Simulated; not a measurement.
**AlH₄+ (singlet): one geometry, many settings at distance Al1–H5 = 1.552 Å**

Aim: run AlH₄+ (singlet) at one geometry under a spread of methods and options, and see what each costs and gives.

The runs use an electronic-structure code, Gaussian basis; the settings change from run to run.

47 further runs of the same task are left out: 33 for a known fault of the program, 9 that didn't finish, 5 set aside as unsound or not needed.

**1. The system**

The geometry derives from a PBE0/def2-TZVP stationary point (not a proven minimum). One bond is set to the value named and the two fragments are kept rigid.

5 atoms, charge 1, spin multiplicity 1.

Atoms are counted from 1 here; the program's logs count them from 0.

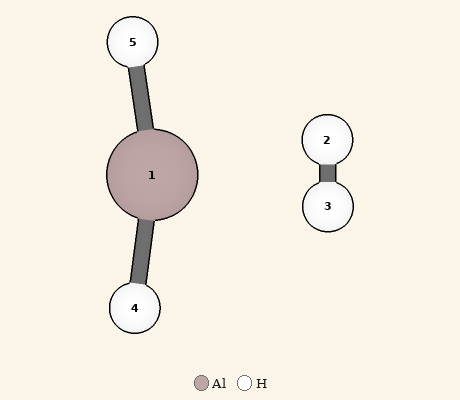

The geometry (aluminium light grey, hydrogen white); atoms are numbered from 1 in the order of the file.

**2. MP2 on UHF/def2-mTZVP**

The input, in.yaml:

```yaml
crystal:
  periodic: [false, false, false]
  atoms:
    - {symbol: Al, position_ang: [0.000000, 0.000000, -0.118619]}
    - {symbol: H, position_ang: [0.000000, -0.384792, 1.922431]}
    - {symbol: H, position_ang: [0.000000, 0.384794, 1.922430]}
    - {symbol: H, position_ang: [0.000000, 1.536935, -0.334772]}
    - {symbol: H, position_ang: [0.000000, -1.536935, -0.334770]}
basis:
  gaussian: {orbitals: def2-mTZVP}
total_charge: 1
magnetization: {spin_polarized: true, initial_magnetization: 0}
hamiltonian: {pseudopotentials: {relativity: none}}
correlation: {method: mp2, electrons: all}
scf: {lower_state_search: light}
```

The run is started by

```sh
$ dft run in.yaml --threads 1 --pin off --events-out ev --progress --plain --max-ram 2393MiB
```

The log of the run:

```text
Functional definition: HF
  name "HF"
  cite "Fock, Z. Phys. 61, 126 (1930) doi:10.1007/BF01340294"
  parent pbe
  exchange = exact_x
  correlation = 0
340 factors; integrals over basis functions are off by at most 1.5e-3 eV
mean field evaluation 1: about -6636.6454 eV, gradient 6.4e0 eV
mean field evaluation 2: about -6636.6429 eV, gradient 6.4e0 eV
mean field evaluation 4: about -6637.1361 eV, gradient 1.6e-1 eV
mean field evaluation 8: about -6637.1363 eV, gradient 2.1e-4 eV
mean field -6637.13631401 eV, -243.9102607274 hartree, gradient 1.7e-6 eV, S^2 0.000000; 0 other end points of the search recorded, 0 dependent functions left out
reference -6637.13631401 eV, -243.9102607274 hartree; 8, 8 occupied and 26, 26 virtual orbitals, 340 factors
second order -3.48246647 eV of doubles, -0.00000000 eV of singles
Total energy: -6640.61878049 eV, -244.0382390098 hartree
```

It took 0.12 s on 1 thread of Arm Neoverse V2, shared host.

From the report: ⟨S²⟩ of the determinant 0.000 (pure singlet: 0.00).

**3. CCSD on RHF/def2-SVPD**

Edit in.yaml of step 2 so:

```diff
@@ -9,7 +9,6 @@
 basis:
-  gaussian: {orbitals: def2-mTZVP}
+  gaussian: {orbitals: def2-SVPD}
 total_charge: 1
-magnetization: {spin_polarized: true, initial_magnetization: 0}
+magnetization: {spin_polarized: false}
 hamiltonian: {pseudopotentials: {relativity: none}}
-correlation: {method: mp2, electrons: all}
-scf: {lower_state_search: light}
+correlation: {method: ccsd, electrons: outside_noble_gas}
```

Same command.

The log of the run (excerpt; [...] marks lines left out):

```text
Functional definition: HF
  name "HF"
  cite "Fock, Z. Phys. 61, 126 (1930) doi:10.1007/BF01340294"
  parent pbe
[...]
530 factors; integrals over basis functions are off by at most 1.0e-3 eV
[...]
mean field -6635.26961188 eV, -243.8416606892 hartree, gradient 1.1e-6 eV, S^2 0.000000; 0 other end points of the search recorded, 0 dependent functions left out
5 core orbitals not correlated: weight in the atoms' cores, before any rotation towards them, 1.000 or more for the frozen orbitals, at most 0.000 for the correlated occupied ones
reference -6635.26961188 eV, -243.8416606892 hartree; 3, 3 occupied and 48, 48 virtual orbitals, 530 factors
second order -2.25279556 eV of doubles, -0.00000000 eV of singles
cycle   1  -2.74324039 eV  change   -4.9e-1 eV  update   5.1e-2
[...]
cycle   9  -2.94521220 eV  change    3.3e-6 eV  update   2.2e-6
Total energy: -6638.21482407 eV, -243.9498952411 hartree
```

Wall time 0.36 s (1 thread of Arm Neoverse V2, shared host).

From the report: correlation -2.9452 eV; T1 0.009; largest double amplitude 0.05.

**4. CASSCF(6,6)/cc-pVDZ**

Edit in.yaml of step 3 so:

```diff
@@ -9,6 +9,4 @@
 basis:
-  gaussian: {orbitals: def2-SVPD}
+  gaussian: {orbitals: cc-pVDZ}
 total_charge: 1
-magnetization: {spin_polarized: false}
-hamiltonian: {pseudopotentials: {relativity: none}}
-correlation: {method: ccsd, electrons: outside_noble_gas}
+correlation: {active_space: {window: {electrons: 6, orbitals: 6}}}
```

Launched as before.

The log of the run:

```text
Functional definition: HF
  name "HF"
  cite "Fock, Z. Phys. 61, 126 (1930) doi:10.1007/BF01340294"
  parent pbe
  exchange = exact_x
  correlation = 0
350 factors; integrals over basis functions are off by at most 1.6e-3 eV
mean field evaluation 1: about -6636.8830 eV, gradient 8.4e0 eV
mean field evaluation 2: about -6636.8835 eV, gradient 8.4e0 eV
mean field evaluation 4: about -6637.3214 eV, gradient 1.7e-1 eV
mean field evaluation 8: about -6637.3216 eV, gradient 1.7e-4 eV
mean field -6637.32159070 eV, -243.9170695201 hartree, gradient 5.6e-7 eV, S^2 0.000000; 0 other end points of the search recorded, 0 dependent functions left out
reference -6637.32159070 eV, -243.9170695201 hartree; 8, 8 occupied and 30, 30 virtual orbitals, 350 factors
state -6638.64519048 eV, -243.9657109147 hartree
Total energy: -6638.64519048 eV, -243.9657109147 hartree
```

Run time: 0.66 s. Hardware: 1 thread of Arm Neoverse V2, shared host.

From the report: 400 determinants; active occupations 1.98, 1.98, 1.97, 0.04, 0.02, 0.01.

**5. BCCD(T)/def2-mTZVP**

Edit in.yaml of step 4 so:

```diff
@@ -9,4 +9,7 @@
 basis:
-  gaussian: {orbitals: cc-pVDZ}
+  gaussian: {orbitals: def2-mTZVP}
 total_charge: 1
-correlation: {active_space: {window: {electrons: 6, orbitals: 6}}}
+magnetization: {spin_polarized: false}
+hamiltonian: {xc: {name: B3LYP}}
+correlation: {method: bccd_t, electrons: outside_noble_gas}
+scf: {lower_state_search: full}
```

Same command.

The log of the run (excerpt; [...] marks lines left out):

```text
Functional definition: B3LYP
  name "B3LYP"
  cite "Stephens, Devlin, Chabalowski & Frisch, J. Phys. Chem. 98, 11623 (1994) doi:10.1021/j100096a001"
  cite "Becke, Phys. Rev. A 38, 3098 (1988) doi:10.1103/PhysRevA.38.3098"
  cite "Lee, Yang & Parr, Phys. Rev. B 37, 785 (1988) doi:10.1103/PhysRevB.37.785"
  cite "Vosko, Wilk & Nusair, Can. J. Phys. 58, 1200 (1980) doi:10.1139/p80-159"
[...]
340 factors; integrals over basis functions are off by at most 1.5e-3 eV
[...]
mean field -6653.33289868 eV, -244.5054742354 hartree, gradient 4.0e-6 eV, S^2 0.000000; 0 other end points of the search recorded, 0 dependent functions left out
5 core orbitals not correlated: weight in the atoms' cores, before any rotation towards them, 1.000 or more for the frozen orbitals, at most 0.000 for the correlated occupied ones
reference -6636.90949522 eV, -243.9019252905 hartree; 3, 3 occupied and 26, 26 virtual orbitals, 340 factors
second order -1.61944407 eV of doubles, -0.12863340 eV of singles
cycle   1  -2.08301579 eV  change   -3.4e-1 eV  update   4.6e-2
[...]
cycle   8  -2.25533949 eV  change   -6.5e-6 eV  update   7.5e-6
perturbative correction -0.01985440 eV, -0.0007296359 hartree
Total energy: -6639.18468911 eV, -243.9855371238 hartree
```

Wall time 0.69 s (1 thread of Arm Neoverse V2, shared host).

From the report: correlation -2.2752 eV; largest double amplitude 0.07.

**6. BCCD on RHF/aug-cc-pVDZ**

Edit in.yaml of step 5 so:

```diff
@@ -9,7 +9,7 @@
 basis:
-  gaussian: {orbitals: def2-mTZVP}
+  gaussian: {orbitals: aug-cc-pVDZ, point_charges: [{charge: 0.50, position_ang: [3.256, 0.301, -0.021]}]}
 total_charge: 1
 magnetization: {spin_polarized: false}
-hamiltonian: {xc: {name: B3LYP}}
-correlation: {method: bccd_t, electrons: outside_noble_gas}
-scf: {lower_state_search: full}
+correlation: {method: bccd, electrons: outside_noble_gas, diis_vectors: 1}
+accuracy: high
+scf: {lower_state_search: off}
```

The command is unchanged.

The log of the run (excerpt; [...] marks lines left out):

```text
Functional definition: HF
  name "HF"
  cite "Fock, Z. Phys. 61, 126 (1930) doi:10.1007/BF01340294"
  parent pbe
[...]
1234 factors; integrals over basis functions are off by at most 4.0e-9 eV
[...]
mean field -6635.13982294 eV, -243.8368910338 hartree, gradient 9.5e-9 eV, S^2 0.000000; 0 other end points of the search recorded, 0 dependent functions left out
5 core orbitals not correlated: weight in the atoms' cores, before any rotation towards them, 1.000 or more for the frozen orbitals, at most 0.000 for the correlated occupied ones
reference -6635.13982294 eV, -243.8368910338 hartree; 3, 3 occupied and 55, 55 virtual orbitals, 1234 factors
second order -2.25249866 eV of doubles, -0.00000000 eV of singles
cycle   1  -2.75674073 eV  change   -5.0e-1 eV  update   5.3e-2
[...]
cycle  24  -2.96188114 eV  change  -9.1e-11 eV  update  7.3e-10
Total energy: -6638.10170408 eV, -243.9457381581 hartree
Checks for a lower state left out: stability, starts, cluster_reference, orbital_swaps, neighbouring_geometries, increment
```

It took 2 s on 1 thread of Arm Neoverse V2, shared host; peak memory 0.25 GiB.

From the report: correlation -2.9619 eV; largest double amplitude 0.03.

**7. CCSD(T) on RHF/cc-pVDZ**

Edit in.yaml of step 6 so:

```diff
@@ -9,7 +9,7 @@
 basis:
-  gaussian: {orbitals: aug-cc-pVDZ, point_charges: [{charge: 0.50, position_ang: [3.256, 0.301, -0.021]}]}
+  gaussian: {orbitals: cc-pVDZ}
 total_charge: 1
 magnetization: {spin_polarized: false}
-correlation: {method: bccd, electrons: outside_noble_gas, diis_vectors: 1}
+correlation: {method: ccsd_t, electrons: all}
 accuracy: high
-scf: {lower_state_search: off}
+output: {forces: true}
```

The command is unchanged.

The log of the run (excerpt; [...] marks lines left out):

```text
Functional definition: HF
  name "HF"
  cite "Fock, Z. Phys. 61, 126 (1930) doi:10.1007/BF01340294"
  parent pbe
[...]
815 factors; integrals over basis functions are off by at most 3.5e-9 eV
[...]
mean field -6637.32161269 eV, -243.9170703281 hartree, gradient 1.0e-8 eV, S^2 0.000000; 0 other end points of the search recorded, 0 dependent functions left out
reference -6637.32161269 eV, -243.9170703281 hartree; 8, 8 occupied and 30, 30 virtual orbitals, 815 factors
second order -2.30294415 eV of doubles, -0.00000000 eV of singles
cycle   1  -2.78868836 eV  change   -4.9e-1 eV  update   5.1e-2
[...]
cycle  18  -2.99038163 eV  change  -7.8e-10 eV  update  3.0e-10
perturbative correction -0.02826657 eV, -0.0010387773 hartree
[...]
Total energy: -6640.34026089 eV, -244.0280036034 hartree
Atom 0 at     0.000000     0.000000    -0.118619 Å, force     0.000000    -0.000000    -0.075898 eV/Å
Atom 1 at     0.000000    -0.384792     1.922431 Å, force     0.000000    -0.219882     0.066276 eV/Å
Atom 2 at     0.000000     0.384794     1.922430 Å, force     0.000000     0.219882     0.066276 eV/Å
Atom 3 at     0.000000     1.536935    -0.334772 Å, force    -0.000000     0.023965    -0.028327 eV/Å
Atom 4 at     0.000000    -1.536935    -0.334770 Å, force    -0.000000    -0.023965    -0.028327 eV/Å
Dipole moment:     0.000000     0.000000     0.215412 e Å
```

Wall time 2.3 s (1 thread of Arm Neoverse V2, shared host).

From the report: correlation -3.0186 eV; T1 0.005; largest double amplitude 0.07.

**8. CCSD(T) on RHF/6-31G**

Edit in.yaml of step 7 so:

```diff
@@ -9,7 +9,7 @@
 basis:
-  gaussian: {orbitals: cc-pVDZ}
+  gaussian: {orbitals: 6-31G}
 total_charge: 1
 magnetization: {spin_polarized: false}
-correlation: {method: ccsd_t, electrons: all}
-accuracy: high
+correlation: {method: ccsd_t, electrons: outside_noble_gas}
+scf: {lower_state_search: full}
 output: {forces: true}
```

Launched as before.

The log of the run (excerpt; [...] marks lines left out):

```text
Functional definition: HF
  name "HF"
  cite "Fock, Z. Phys. 61, 126 (1930) doi:10.1007/BF01340294"
  parent pbe
[...]
266 factors; integrals over basis functions are off by at most 1.1e-3 eV
[...]
mean field -6636.05232783 eV, -243.8704249699 hartree, gradient 5.4e-7 eV, S^2 0.000000; 0 other end points of the search recorded, 0 dependent functions left out
5 core orbitals not correlated: weight in the atoms' cores, before any rotation towards them, 1.000 or more for the frozen orbitals, at most 0.000 for the correlated occupied ones
reference -6636.05232783 eV, -243.8704249699 hartree; 3, 3 occupied and 13, 13 virtual orbitals, 266 factors
second order -1.31183666 eV of doubles, -0.00000000 eV of singles
cycle   1  -1.67903098 eV  change   -3.7e-1 eV  update   5.0e-2
[...]
cycle   8  -1.87462108 eV  change    1.7e-6 eV  update   5.3e-6
perturbative correction -0.01275654 eV, -0.0004687944 hartree
[...]
Total energy: -6637.93970545 eV, -243.9397848182 hartree
Atom 0 at     0.000000     0.000000    -0.118619 Å, force    -0.000000     0.000000    -0.597314 eV/Å
Atom 1 at     0.000000    -0.384792     1.922431 Å, force     0.000000     0.434209     0.323631 eV/Å
Atom 2 at     0.000000     0.384794     1.922430 Å, force    -0.000000    -0.434209     0.323631 eV/Å
Atom 3 at     0.000000     1.536935    -0.334772 Å, force     0.000000     0.458031    -0.024974 eV/Å
Atom 4 at     0.000000    -1.536935    -0.334770 Å, force    -0.000000    -0.458031    -0.024974 eV/Å
Dipole moment:    -0.000000     0.000000     0.127859 e Å
```

It took 0.24 s on 1 thread of Arm Neoverse V2, shared host.

From the report: correlation -1.8874 eV; T1 0.009; largest double amplitude 0.08.

**9. MRCISD+Q(6,5)/cc-pVDZ**

Edit in.yaml of step 8 so:

```diff
@@ -9,7 +9,4 @@
 basis:
-  gaussian: {orbitals: 6-31G}
+  gaussian: {orbitals: cc-pVDZ}
 total_charge: 1
-magnetization: {spin_polarized: false}
-correlation: {method: ccsd_t, electrons: outside_noble_gas}
-scf: {lower_state_search: full}
-output: {forces: true}
+correlation: {method: fic_mrcisd_q, electrons: outside_noble_gas, active_space: {window: {electrons: 6, orbitals: 5}, states: [{multiplicity: 1, weights: [1, 1]}], root: 1}}
```

Launched as before.

The log of the run (excerpt; [...] marks lines left out):

```text
Functional definition: HF
  name "HF"
  cite "Fock, Z. Phys. 61, 126 (1930) doi:10.1007/BF01340294"
  parent pbe
[...]
703 factors; integrals over basis functions are off by at most 2.2e-7 eV
[...]
mean field -6637.32161268 eV, -243.9170703278 hartree, gradient 5.4e-7 eV, S^2 0.000000; 0 other end points of the search recorded, 0 dependent functions left out
reference -6637.32161268 eV, -243.9170703278 hartree; 8, 8 occupied and 30, 30 virtual orbitals, 703 factors
state -6637.53154683 eV, -243.9247852654 hartree
state -6631.99423657 eV, -243.7212928667 hartree
contracted CI cycle   1: correlation 0.00000000 eV, 0.0000000000 hartree, residual 1.24e1 eV
contracted CI cycle   2: correlation -2.42474737 eV, -0.0891078223 hartree, residual 2.84e0 eV
contracted CI cycle   3: correlation -2.56279892 eV, -0.0941811232 hartree, residual 7.91e-1 eV
[...]
state -6637.53154683 eV, -243.9247852654 hartree; corrected -6640.24675424 eV, -244.0245672974 hartree
contracted CI cycle   1: correlation 0.00000000 eV, 0.0000000000 hartree, residual 1.04e1 eV
contracted CI cycle   2: correlation -1.88941755 eV, -0.0694348144 hartree, residual 2.10e0 eV
contracted CI cycle   3: correlation -1.96925853 eV, -0.0723689162 hartree, residual 5.49e-1 eV
contracted CI cycle   4: correlation -1.97441421 eV, -0.0725583839 hartree, residual 1.49e-1 eV
contracted CI cycle   5: correlation -1.97478276 eV, -0.0725719280 hartree, residual 3.99e-2 eV
contracted CI cycle   6: correlation -1.97480969 eV, -0.0725729177 hartree, residual 8.75e-3 eV
contracted CI cycle   7: correlation -1.97481097 eV, -0.0725729646 hartree, residual 2.36e-3 eV
contracted CI cycle   8: correlation -1.97481106 eV, -0.0725729680 hartree, residual 6.04e-4 eV
state -6631.99423657 eV, -243.7212928667 hartree; corrected -6634.06241408 eV, -243.7972969886 hartree
Total energy: -6634.06241408 eV, -243.7972969886 hartree
```

It took 0.81 s on 1 thread of Arm Neoverse V2, shared host.

From the report: 28 determinants; active occupations (of the averaged states) 2.00, 1.95, 1.49, 0.50, 0.06.

**10. HF/STO-3G**

Edit in.yaml of step 9 so:

```diff
@@ -9,4 +9,6 @@
 basis:
-  gaussian: {orbitals: cc-pVDZ}
+  gaussian: {orbitals: STO-3G}
 total_charge: 1
-correlation: {method: fic_mrcisd_q, electrons: outside_noble_gas, active_space: {window: {electrons: 6, orbitals: 5}, states: [{multiplicity: 1, weights: [1, 1]}], root: 1}}
+magnetization: {spin_polarized: false}
+hamiltonian: {xc: hf}
+output: {forces: true, orbitals: {seedname: orbitals}}
```

The command is unchanged.

The log of the run (excerpt; [...] marks lines left out):

```text
Functional definition: HF
  name "HF"
  cite "Fock, Z. Phys. 61, 126 (1930) doi:10.1007/BF01340294"
  parent pbe
[...]
140 factors; integrals over basis functions are off by at most 9.8e-5 eV
[...]
mean field -6560.20362035 eV, -241.0830363822 hartree, gradient 2.4e-5 eV, S^2 0.000000; 0 other end points of the search recorded, 0 dependent functions left out
[...]
reference -6560.20362035 eV, -241.0830363822 hartree; 8, 8 occupied and 5, 5 virtual orbitals, 140 factors
Total energy: -6560.20362035 eV, -241.0830363822 hartree
Atom 0 at     0.000000     0.000000    -0.118619 Å, force    -0.000000     0.000000    -1.395650 eV/Å
Atom 1 at     0.000000    -0.384792     1.922431 Å, force    -0.000000     1.559017     0.374864 eV/Å
Atom 2 at     0.000000     0.384794     1.922430 Å, force     0.000000    -1.559017     0.374864 eV/Å
Atom 3 at     0.000000     1.536935    -0.334772 Å, force     0.000000    -2.011804     0.322960 eV/Å
Atom 4 at     0.000000    -1.536935    -0.334770 Å, force    -0.000000     2.011804     0.322960 eV/Å
Dipole moment:    -0.000000     0.000000     0.086615 e Å
```

It took 0.09 s on 1 thread of Arm Neoverse V2, shared host.

**11. All runs side by side**

Where basis and cores are those of an earlier FCI/cc-pVDZ run (-6640.2141 eV), and the state is the same kind, the miss against it is given.

| level | correlated | functions | energy (eV) | from FCI (meV) | time |
| --- | --- | --- | --- | --- | --- |
| MP2 on UHF/def2-mTZVP | all | 34 | -6640.6188 |  | 0.12 s |
| CCSD on RHF/def2-SVPD | outside noble gas | 56 | -6638.2148 |  | 0.36 s |
| CASSCF(6,6)/cc-pVDZ |  | 38 | -6638.6452 | 1568.9 | 0.66 s |
| BCCD(T)/def2-mTZVP (on B3LYP orbitals) | outside noble gas | 34 | -6639.1847 |  | 0.69 s |
| BCCD on RHF/aug-cc-pVDZ (beside a point charge) | outside noble gas | 63 | -6638.1017 |  | 2 s |
| CCSD(T) on RHF/cc-pVDZ | all | 38 | -6640.3403 |  | 2.3 s |
| CCSD(T) on RHF/6-31G | outside noble gas | 21 | -6637.9397 |  | 0.24 s |
| MRCISD+Q(6,5)/cc-pVDZ (excited root 1 of an average) | outside noble gas | 38 | -6634.0624 |  | 0.81 s |
| HF/STO-3G |  | 13 | -6560.2036 |  | 0.09 s |

**12. Results**

| quantity | value |
| --- | --- |
| runs | 9 |
| quickest | HF/STO-3G, 0.09 s |
| slowest | CCSD(T) on RHF/cc-pVDZ, 2.3 s |

Total energies in different bases, with other cores or another treatment of relativity can't be set against each other. CCSD(T) on RHF/cc-pVDZ took 25 times as long as HF/STO-3G; the jobs differ in more than the method. Hartree-Fock, CASSCF and CASCI lack dynamic correlation by design.
